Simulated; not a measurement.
# YHO2 (P2_1/m): what size, symmetry and threads cost in G0W0, part 3 of 3

Aim: time one G0W0 calculation on YHO2 (P2_1/m) in larger cells, without symmetry and on fewer threads.

G0W0 on LDA, plane waves, PAW. Known limits of the many-body steps: not at the basis limit; no spin-orbit coupling; coarse k mesh.

So far. Step 10 (64 atoms (2×2×2 cells), 2×2×1 mesh): The gap on the mesh goes from 3.98 eV to 5.42 eV, a correction of +1.44 eV. Between the two edge states, bare exchange in place of the xc potential would open the gap by 10.01 eV, and correlation takes back 8.57 eV.

### Step 11. 128 atoms (2×4×2 cells), 2×1×1 mesh

Input file input.yaml:

```yaml
crystal:
  lattice:
    - [8.6022981324, 0.0, 0.0]
    - [0.0, 14.53383116, 0.0]
    - [-3.8843368166, 0.0, 11.272302973]
  atoms:
    - { symbol: "Y", position: [0.1660077336, 0.1875, 0.3441220264] }
    - { symbol: "Y", position: [0.3339922664, 0.0625, 0.1558779736] }
    - { symbol: H, position: [0.0101404466, 0.0625, 0.4617840128] }
    - { symbol: H, position: [0.4898595534, 0.1875, 0.0382159872] }
    - { symbol: O, position: [0.1173016886, 0.0625, 0.2253763063] }
    - { symbol: O, position: [0.3826983114, 0.1875, 0.2746236937] }
    - { symbol: O, position: [0.1266963847, 0.0625, 0.4691983083] }
    - { symbol: O, position: [0.3733036153, 0.1875, 0.0308016917] }
    - { symbol: "Y", position: [0.1660077336, 0.1875, 0.8441220264] }
    - { symbol: "Y", position: [0.3339922664, 0.0625, 0.6558779736] }
    - { symbol: H, position: [0.0101404466, 0.0625, 0.9617840128] }
    - { symbol: H, position: [0.4898595534, 0.1875, 0.5382159872] }
    - { symbol: O, position: [0.1173016886, 0.0625, 0.7253763063] }
    - { symbol: O, position: [0.3826983114, 0.1875, 0.7746236937] }
    - { symbol: O, position: [0.1266963847, 0.0625, 0.9691983083] }
    - { symbol: O, position: [0.3733036153, 0.1875, 0.5308016917] }
    - { symbol: "Y", position: [0.1660077336, 0.4375, 0.3441220264] }
    - { symbol: "Y", position: [0.3339922664, 0.3125, 0.1558779736] }
    - { symbol: H, position: [0.0101404466, 0.3125, 0.4617840128] }
    - { symbol: H, position: [0.4898595534, 0.4375, 0.0382159872] }
    - { symbol: O, position: [0.1173016886, 0.3125, 0.2253763063] }
    - { symbol: O, position: [0.3826983114, 0.4375, 0.2746236937] }
    - { symbol: O, position: [0.1266963847, 0.3125, 0.4691983083] }
    - { symbol: O, position: [0.3733036153, 0.4375, 0.0308016917] }
    - { symbol: "Y", position: [0.1660077336, 0.4375, 0.8441220264] }
    - { symbol: "Y", position: [0.3339922664, 0.3125, 0.6558779736] }
    - { symbol: H, position: [0.0101404466, 0.3125, 0.9617840128] }
    - { symbol: H, position: [0.4898595534, 0.4375, 0.5382159872] }
    - { symbol: O, position: [0.1173016886, 0.3125, 0.7253763063] }
    - { symbol: O, position: [0.3826983114, 0.4375, 0.7746236937] }
    - { symbol: O, position: [0.1266963847, 0.3125, 0.9691983083] }
    - { symbol: O, position: [0.3733036153, 0.4375, 0.5308016917] }
    - { symbol: "Y", position: [0.1660077336, 0.6875, 0.3441220264] }
    - { symbol: "Y", position: [0.3339922664, 0.5625, 0.1558779736] }
    - { symbol: H, position: [0.0101404466, 0.5625, 0.4617840128] }
    - { symbol: H, position: [0.4898595534, 0.6875, 0.0382159872] }
    - { symbol: O, position: [0.1173016886, 0.5625, 0.2253763063] }
    - { symbol: O, position: [0.3826983114, 0.6875, 0.2746236937] }
    - { symbol: O, position: [0.1266963847, 0.5625, 0.4691983083] }
    - { symbol: O, position: [0.3733036153, 0.6875, 0.0308016917] }
    - { symbol: "Y", position: [0.1660077336, 0.6875, 0.8441220264] }
    - { symbol: "Y", position: [0.3339922664, 0.5625, 0.6558779736] }
    - { symbol: H, position: [0.0101404466, 0.5625, 0.9617840128] }
    - { symbol: H, position: [0.4898595534, 0.6875, 0.5382159872] }
    - { symbol: O, position: [0.1173016886, 0.5625, 0.7253763063] }
    - { symbol: O, position: [0.3826983114, 0.6875, 0.7746236937] }
    - { symbol: O, position: [0.1266963847, 0.5625, 0.9691983083] }
    - { symbol: O, position: [0.3733036153, 0.6875, 0.5308016917] }
    - { symbol: "Y", position: [0.1660077336, 0.9375, 0.3441220264] }
    - { symbol: "Y", position: [0.3339922664, 0.8125, 0.1558779736] }
    - { symbol: H, position: [0.0101404466, 0.8125, 0.4617840128] }
    - { symbol: H, position: [0.4898595534, 0.9375, 0.0382159872] }
    - { symbol: O, position: [0.1173016886, 0.8125, 0.2253763063] }
    - { symbol: O, position: [0.3826983114, 0.9375, 0.2746236937] }
    - { symbol: O, position: [0.1266963847, 0.8125, 0.4691983083] }
    - { symbol: O, position: [0.3733036153, 0.9375, 0.0308016917] }
    - { symbol: "Y", position: [0.1660077336, 0.9375, 0.8441220264] }
    - { symbol: "Y", position: [0.3339922664, 0.8125, 0.6558779736] }
    - { symbol: H, position: [0.0101404466, 0.8125, 0.9617840128] }
    - { symbol: H, position: [0.4898595534, 0.9375, 0.5382159872] }
    - { symbol: O, position: [0.1173016886, 0.8125, 0.7253763063] }
    - { symbol: O, position: [0.3826983114, 0.9375, 0.7746236937] }
    - { symbol: O, position: [0.1266963847, 0.8125, 0.9691983083] }
    - { symbol: O, position: [0.3733036153, 0.9375, 0.5308016917] }
    - { symbol: "Y", position: [0.6660077336, 0.1875, 0.3441220264] }
    - { symbol: "Y", position: [0.8339922664, 0.0625, 0.1558779736] }
    - { symbol: H, position: [0.5101404466, 0.0625, 0.4617840128] }
    - { symbol: H, position: [0.9898595534, 0.1875, 0.0382159872] }
    - { symbol: O, position: [0.6173016886, 0.0625, 0.2253763063] }
    - { symbol: O, position: [0.8826983114, 0.1875, 0.2746236937] }
    - { symbol: O, position: [0.6266963847, 0.0625, 0.4691983083] }
    - { symbol: O, position: [0.8733036153, 0.1875, 0.0308016917] }
    - { symbol: "Y", position: [0.6660077336, 0.1875, 0.8441220264] }
    - { symbol: "Y", position: [0.8339922664, 0.0625, 0.6558779736] }
    - { symbol: H, position: [0.5101404466, 0.0625, 0.9617840128] }
    - { symbol: H, position: [0.9898595534, 0.1875, 0.5382159872] }
    - { symbol: O, position: [0.6173016886, 0.0625, 0.7253763063] }
    - { symbol: O, position: [0.8826983114, 0.1875, 0.7746236937] }
    - { symbol: O, position: [0.6266963847, 0.0625, 0.9691983083] }
    - { symbol: O, position: [0.8733036153, 0.1875, 0.5308016917] }
    - { symbol: "Y", position: [0.6660077336, 0.4375, 0.3441220264] }
    - { symbol: "Y", position: [0.8339922664, 0.3125, 0.1558779736] }
    - { symbol: H, position: [0.5101404466, 0.3125, 0.4617840128] }
    - { symbol: H, position: [0.9898595534, 0.4375, 0.0382159872] }
    - { symbol: O, position: [0.6173016886, 0.3125, 0.2253763063] }
    - { symbol: O, position: [0.8826983114, 0.4375, 0.2746236937] }
    - { symbol: O, position: [0.6266963847, 0.3125, 0.4691983083] }
    - { symbol: O, position: [0.8733036153, 0.4375, 0.0308016917] }
    - { symbol: "Y", position: [0.6660077336, 0.4375, 0.8441220264] }
    - { symbol: "Y", position: [0.8339922664, 0.3125, 0.6558779736] }
    - { symbol: H, position: [0.5101404466, 0.3125, 0.9617840128] }
    - { symbol: H, position: [0.9898595534, 0.4375, 0.5382159872] }
    - { symbol: O, position: [0.6173016886, 0.3125, 0.7253763063] }
    - { symbol: O, position: [0.8826983114, 0.4375, 0.7746236937] }
    - { symbol: O, position: [0.6266963847, 0.3125, 0.9691983083] }
    - { symbol: O, position: [0.8733036153, 0.4375, 0.5308016917] }
    - { symbol: "Y", position: [0.6660077336, 0.6875, 0.3441220264] }
    - { symbol: "Y", position: [0.8339922664, 0.5625, 0.1558779736] }
    - { symbol: H, position: [0.5101404466, 0.5625, 0.4617840128] }
    - { symbol: H, position: [0.9898595534, 0.6875, 0.0382159872] }
    - { symbol: O, position: [0.6173016886, 0.5625, 0.2253763063] }
    - { symbol: O, position: [0.8826983114, 0.6875, 0.2746236937] }
    - { symbol: O, position: [0.6266963847, 0.5625, 0.4691983083] }
    - { symbol: O, position: [0.8733036153, 0.6875, 0.0308016917] }
    - { symbol: "Y", position: [0.6660077336, 0.6875, 0.8441220264] }
    - { symbol: "Y", position: [0.8339922664, 0.5625, 0.6558779736] }
    - { symbol: H, position: [0.5101404466, 0.5625, 0.9617840128] }
    - { symbol: H, position: [0.9898595534, 0.6875, 0.5382159872] }
    - { symbol: O, position: [0.6173016886, 0.5625, 0.7253763063] }
    - { symbol: O, position: [0.8826983114, 0.6875, 0.7746236937] }
    - { symbol: O, position: [0.6266963847, 0.5625, 0.9691983083] }
    - { symbol: O, position: [0.8733036153, 0.6875, 0.5308016917] }
    - { symbol: "Y", position: [0.6660077336, 0.9375, 0.3441220264] }
    - { symbol: "Y", position: [0.8339922664, 0.8125, 0.1558779736] }
    - { symbol: H, position: [0.5101404466, 0.8125, 0.4617840128] }
    - { symbol: H, position: [0.9898595534, 0.9375, 0.0382159872] }
    - { symbol: O, position: [0.6173016886, 0.8125, 0.2253763063] }
    - { symbol: O, position: [0.8826983114, 0.9375, 0.2746236937] }
    - { symbol: O, position: [0.6266963847, 0.8125, 0.4691983083] }
    - { symbol: O, position: [0.8733036153, 0.9375, 0.0308016917] }
    - { symbol: "Y", position: [0.6660077336, 0.9375, 0.8441220264] }
    - { symbol: "Y", position: [0.8339922664, 0.8125, 0.6558779736] }
    - { symbol: H, position: [0.5101404466, 0.8125, 0.9617840128] }
    - { symbol: H, position: [0.9898595534, 0.9375, 0.5382159872] }
    - { symbol: O, position: [0.6173016886, 0.8125, 0.7253763063] }
    - { symbol: O, position: [0.8826983114, 0.9375, 0.7746236937] }
    - { symbol: O, position: [0.6266963847, 0.8125, 0.9691983083] }
    - { symbol: O, position: [0.8733036153, 0.9375, 0.5308016917] }
kpoints:
  mp_grid: { grid: [2, 1, 1] }
hamiltonian:
  xc: lda
scf:
  occupations: { method: fixed }
gw:
  n_empty_bands: 1472
  ecut_chi: 60.0
  qp_bands: [v1, c1]
  qp_kpoints: band_edges
  screening: { model: contour_deformation }
```

Run with:

```
$ dft run input.yaml --threads 16 --pin off --max-ram 36864MiB --backend cpu --events-out ev --progress --plain --runs-dir out
```

Numbers of over 12 decimals in the logs are rounded to 6 here.

The program printed:

```text
[...]
Crystal: 128 atoms, lattice volume = 1409.312 Å³
Basis set: ecut = 420 eV, 27545 PW (Γ)
Bands: 512, of which v1, the nominal top of the filled ones, is band 384 counted from 1 (383 counted from 0)
Symmetry: 64 space group operations
[...]
k-points: 2
[...]
k-point 1: bands = [... 380 lower, 6.8009, 6.8009, 6.8009, 6.8009, 11.8595, 11.8595, 11.8804, 11.8804, ... 124 higher]
[...]
0   384      7.1684   -26.0781     4.7141   -21.0898  0.7704     6.8933     6.8941  root
     0   385     11.1475    -7.1120    -3.8550   -12.1370  0.8408    12.3288    12.3176  root
     1   384      6.8009   -25.6701     4.7731   -20.5207  0.7669     6.4228     6.4246  root
     1   385     11.8595    -7.9233    -3.9076   -13.2751  0.8312    13.3229    13.3037  root
[key lines of the parts left out:]
SCF converged after 8 iterations
Free energy (F): -156084.074370 eV
Fermi energy:    7.168377 eV
```

The job ended after 9.3 min (16 threads of Arm Neoverse V2, shared host; peak memory 24 GiB).

This step gave:

| Property | Result |
| --- | --- |
| bands summed | 1856 |
| RPA ε∞ on this mesh (eigenvalues) | 3.581, 3.786, 3.851 |
| plane waves in the screening matrix | 1499 |
| G0W0 gap on the mesh | 5.423 eV |
| k of the valence top | 0, 0, 0 |
| k of the conduction bottom | 0, 0, 0 |
| starting gap on the mesh | 3.979 eV |
| least direct G0W0 gap on the computed points | 5.423 eV |

The gap on the mesh goes from 3.98 eV to 5.42 eV, a correction of +1.44 eV. Between the two edge states, bare exchange in place of the xc potential would open the gap by 10.01 eV, and correlation takes back 8.57 eV.

### Step 12. The runs together

A supercell on the folded mesh samples the same points as the primitive cell, so the gap should stay. Times are wall times on shared hardware, named with each run.

```csv
run,mesh,irreducible k,bands,screening plane waves,threads,gap (eV),time,CPU time,host memory (GiB)
8 atoms (1×1×1 cells),4×4×2,18,116,93,16,5.423,5.6 s,62 s,0.91
no symmetry,4×4×2,20,116,93,16,5.423,9.1 s,1.7 min,1.3
1 thread,4×4×2,18,116,93,1,5.423,41 s,41 s,0.36
2 threads,4×4×2,18,116,93,2,5.423,21 s,42 s,0.39
4 threads,4×4×2,18,116,93,4,5.423,12 s,44 s,0.46
8 threads,4×4×2,18,116,93,8,5.423,7 s,48 s,0.60
16 atoms (1×2×1 cells),4×2×2,12,232,181,16,5.423,17 s,3.8 min,2.1
32 atoms (2×2×1 cells),2×2×2,8,464,369,16,5.423,61 s,14 min,5.0
64 atoms (2×2×2 cells),2×2×1,4,928,749,16,5.423,2.6 min,38 min,12
128 atoms (2×4×2 cells),2×1×1,2,1856,1499,16,5.423,9.3 min,2.1 h,24
```

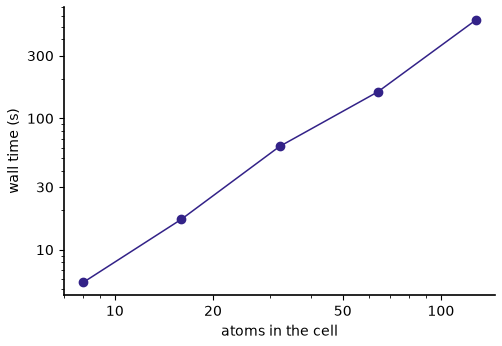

Wall time against the size of the cell.

### Step 13. Summary of results

| Item | Value |
| --- | --- |
| 8 atoms (1×1×1 cells) | 5.6 s, gap 5.42 eV |
| no symmetry | 9.1 s, gap 5.42 eV |
| 1 thread | 41 s, gap 5.42 eV |
| 2 threads | 21 s, gap 5.42 eV |
| 4 threads | 12 s, gap 5.42 eV |
| 8 threads | 7 s, gap 5.42 eV |
| 16 atoms (1×2×1 cells) | 17 s, gap 5.42 eV |
| 32 atoms (2×2×1 cells) | 61 s, gap 5.42 eV |
| 64 atoms (2×2×2 cells) | 2.6 min, gap 5.42 eV |
| 128 atoms (2×4×2 cells) | 9.3 min, gap 5.42 eV |

In words: From 8 to 128 atoms the gap stays within 0.000 eV, while the time grows 99-fold. Over the last step it grows as about the power 1.8 of the size; fewer k points offset part of the fourth-power cost of the screening. Without symmetry the mesh holds 20 points in place of 18, the time changes by less than twofold and the gap changes by +0.000 eV. Going from 1 to 16 threads speeds the run 7.3-fold, an efficiency of about 45 %. The host was shared, so single times are good to a factor of about two.

[Paths, hosts, dates, memory and timing lines, banners, echoed tables and standing remarks are left out of the program output.]

[Logs are printed without paths, hosts, clocks, repeated set-up lines and the standing remarks that a program may print on its own settings, such as how far it seeks lower states.]

[Runs of the session that timed out or met a known fault of the program may be left out.]

[Cells called generated may have been cut or substituted from an entry of the Crystallography Open Database or the Materials Project.]

[Hosts, paths, dates, database ids (printed as entryN), source tags and the programs' standing remarks are cut or masked in the printed files.]
